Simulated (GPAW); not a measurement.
# X-ray absorption near the K edge of Cu beside the emission into the same level

Copper (Cu) (space group Fm3̄m, No. 225), a = 3.615 Å. The absorbing Cu atom has 12 Cu at 2.56 Å as nearest neighbours. GPAW gave the spectrum, with LDA and dipole transitions into the empty bands. The core level stays filled, so the final states are those of the ground state. Each line is drawn as a Gaussian of 1.55 eV full width that widens to 3.5 eV at 25 eV.

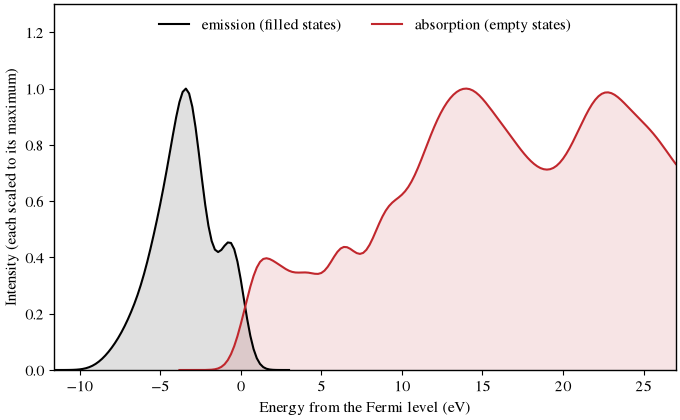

The emission is strongest 3.4 eV below the Fermi level, the absorption 14.0 eV above it. There is no gap on the mesh used, so the filled and empty parts meet. Both parts show p states of the Cu atom: emission the filled ones, absorption the empty ones. Small even ripples can come from the mesh. The missing core hole would change the absorption, in the first few eV most of all.

Unless a measurement is named, the values are calculated.

Run times and hardware (GPAW, LDA, Cu, 1 atom, cutoff 430 eV), all on 2 MPI ranks of Arm Neoverse V2, shared host:

| run | k-mesh | spectrum's k-mesh | empty bands | wall time |
| --- | --- | --- | --- | --- |
| SCF | 12×12×12 | – | – | 5.8 s |
| core-level spectrum | 16×16×16 | 12×12×12 | 10 | 9.5 s |
